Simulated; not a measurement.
**The cluster GeTe2: Born-Oppenheimer dynamics**

What does the cluster GeTe2 do in its first 15 fs with a Langevin thermostat, with the temperature set to 700 K?

Computed with an electronic-structure code, Gaussian basis. Level: PBE/def2-SVP with D3(BJ) dispersion.

3 further runs of the same task are left out: 3 set aside as unsound or not needed. Runs told in other sessions of the task aren't counted.

**1. The geometry**

The structure was relaxed beforehand with r2SCAN-D4 in a triple-zeta def2 set. Te takes the def2 core potential; no spin-orbit term is included.

3 atoms, charge 0, spin multiplicity 1.

Atoms are counted from 1 here; the program's logs count them from 0.

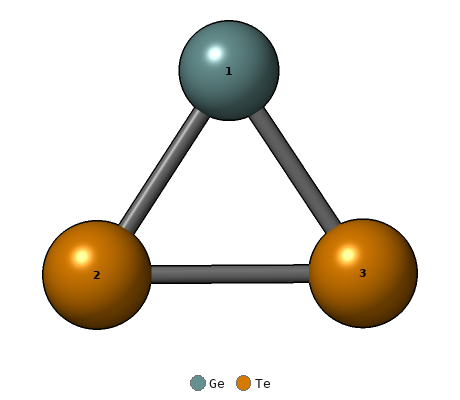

The structure; germanium teal, tellurium orange; atoms are numbered from 1 in the order of the file.

**2. Dynamics**

in.yaml

```yaml
crystal:
  periodic: [false, false, false]
  atoms:
    - {symbol: Ge, position_ang: [-0.756560, -0.626845, 1.038223]}
    - {symbol: Te, position_ang: [-0.724541, 1.114717, -0.838959]}
    - {symbol: Te, position_ang: [1.481102, -0.487872, -0.199253]}
basis:
  gaussian: {orbitals: def2-SVP}
hamiltonian: {xc: {name: PBE}, dispersion: d3bj}
md: {timestep: 1 fs, n_steps: 15, ensemble: nvt_langevin, temperature: 700, initial_velocities: maxwell_boltzmann, friction: 0.01, seed: 189}
scf: {omitted_lower_state_checks: [starts]}
```

On the command line:

```console
$ dft run in.yaml --threads 4 --pin off --events-out ev --progress --plain --max-ram 3916MiB
```

Output (excerpt; [...] marks lines left out):

```text
Functional definition: PBE
  name "PBE"
  cite "Perdew, Burke & Ernzerhof, Phys. Rev. Lett. 77, 3865 (1996) doi:10.1103/PhysRevLett.77.3865"
  parent pbe
[...]
991 factors; their error is unknown
[...]
mean field -71090.53331227 eV, -2612.5289123316 hartree, gradient 2.8e-5 eV, S^2 0.000000; 0 other end points of the search recorded, 0 dependent functions left out
[...]
reference -71090.53333800 eV, -2612.5289132774 hartree; 40, 40 occupied and 44, 44 virtual orbitals, 991 factors
md step     0: t =     0.00 fs  T =   466.7 K  F+E_penalty+E_count = -71090.67101471 eV  E_kin = 0.180964 eV  (25 SCF iters)
[...]
md step     4: t =     4.00 fs  T =   339.2 K  F+E_penalty+E_count = -71090.65534145 eV  E_kin = 0.131535 eV  (30 SCF iters)
[...]
md step     8: t =     8.00 fs  T =   386.4 K  F+E_penalty+E_count = -71090.63473215 eV  E_kin = 0.149824 eV  (30 SCF iters)
[...]
md step    12: t =    12.00 fs  T =   431.9 K  F+E_penalty+E_count = -71090.60515346 eV  E_kin = 0.167472 eV  (30 SCF iters)
[...]
md step    14: t =    14.00 fs  T =   426.7 K  F+E_penalty+E_count = -71090.58813386 eV  E_kin = 0.165471 eV  (30 SCF iters)
[...]
md step    15: t =    15.00 fs  T =   454.3 K  F+E_penalty+E_count = -71090.58023276 eV  E_kin = 0.176154 eV  (13 SCF iters)
Total energy: -71090.58025837 eV, -2612.5306375691 hartree
Atom 0 at    -0.724008    -0.623312     0.979575 Å, force    -0.808744    -0.835644     1.271316 eV/Å
Atom 1 at    -0.737211     1.071882    -0.842341 Å, force    -0.373077     1.033464    -0.943617 eV/Å
Atom 2 at     1.486578    -0.469740    -0.197983 Å, force     1.181821    -0.197820    -0.327699 eV/Å
Dipole moment:    -0.095727    -0.067406     0.116507 e Å
Checks for a lower state left out: starts
```

Wall time 14 s (4 threads of Arm Neoverse V1, shared host).

**3. Frames and traces**

Step by step, with energies from the first frame:

| time (fs) | T (K) | potential (meV) | Ge1–Te2 (Å) |
| --- | --- | --- | --- |
| 0.0 | 467 | 0.0 | 2.561 |
| 1.0 | 434 | 3.4 | 2.556 |
| 2.0 | 399 | 7.2 | 2.551 |
| 3.0 | 380 | 11.3 | 2.547 |
| 4.0 | 339 | 15.7 | 2.542 |
| 5.0 | 279 | 20.0 | 2.538 |
| 6.0 | 366 | 24.7 | 2.534 |
| 7.0 | 367 | 30.2 | 2.529 |
| 8.0 | 386 | 36.3 | 2.524 |
| 9.0 | 426 | 42.9 | 2.518 |
| 10.0 | 403 | 49.7 | 2.513 |
| 11.0 | 473 | 57.4 | 2.508 |
| 12.0 | 432 | 65.9 | 2.503 |
| 13.0 | 490 | 74.5 | 2.498 |
| 14.0 | 427 | 82.9 | 2.493 |
| 15.0 | 454 | 90.8 | 2.489 |

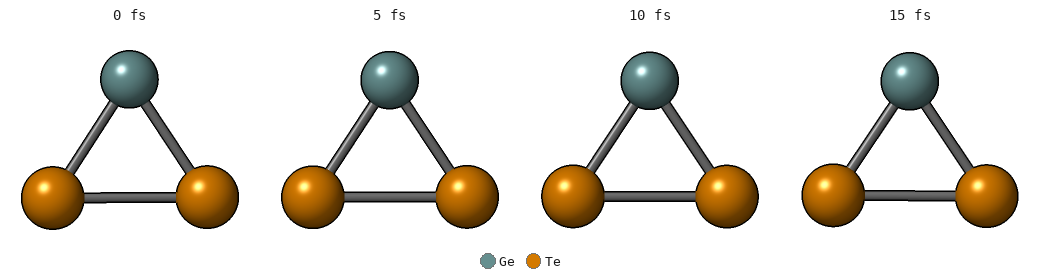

Four frames; sticks are those of the first frame.

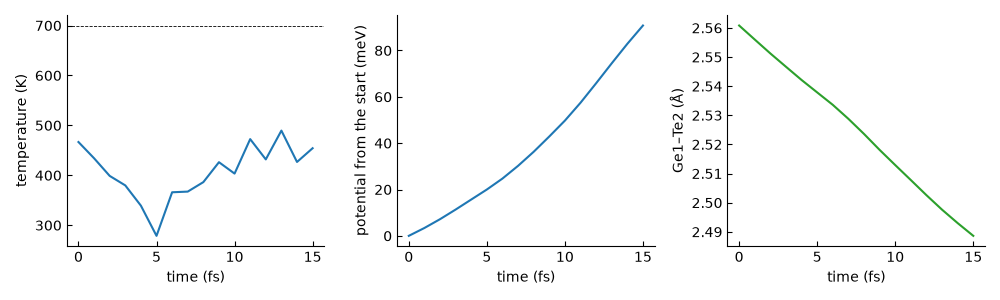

Temperature (the set value dashed), potential energy and the bond that swings most.

Positions (Å) and forces (eV/Å) at 15.0 fs:

```xyz
3

Ge   -0.724   -0.623    0.980   -0.809   -0.836    1.271
Te   -0.737    1.072   -0.842   -0.373    1.033   -0.944
Te    1.487   -0.470   -0.198    1.182   -0.198   -0.328
```

**4. Summary of results**

| quantity | value |
| --- | --- |
| length | 15 steps of 1.0 fs |
| temperature, first and last frame | 467, 454 K |
| temperature, second half | mean 436 K, from 386 to 490 K |
| swing of the potential | 91 meV |
| range of Ge1–Te2 | 2.489 to 2.561 Å |

In words: The temperature starts at 467 K and ranges from 279 to 490 K; in so small a system it swings widely. The first value differs from the one set because the log counts other degrees of freedom than the draw of velocities did. Ge1–Te2 swings most, by 0.07 Å; no bond breaks. A run of 15 fs gives no averages.
